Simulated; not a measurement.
# Structure of IF₇

IF₇ in the orthorhombic space group Aea2, a = 9.803 Å, b = 8.878 Å and c = 6.840 Å. The picture shows the structure after relaxing cell and atoms with PBEsol.

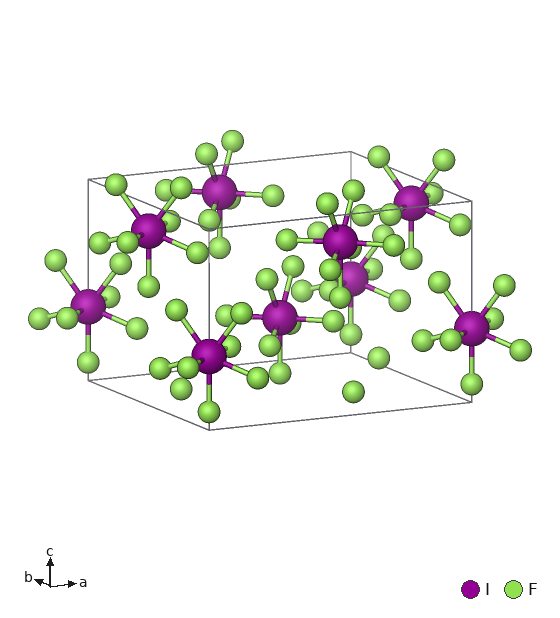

Thin lines mark the conventional cell. Atoms beyond the cell are drawn where they complete the neighbours of those inside.

Around each I lie seven F, at the corners of a pentagonal bipyramid, 1.83–1.89 Å away. Each F is bound to one I. The bonds drawn end within small groups of atoms, which aren't bound to one another.

The conventional cell holds 4 formula units in 595.3 Å³, which makes a density of 2.90 g/cm³. The run says nothing on whether this crystal structure is the stable one.

Cost of the run (cell relaxation, PBEsol, IF7, 16 atoms, k-mesh 3×5×5, cutoff 420 eV): 7.7 min of wall time on 4 threads of Arm Neoverse N1, shared host.
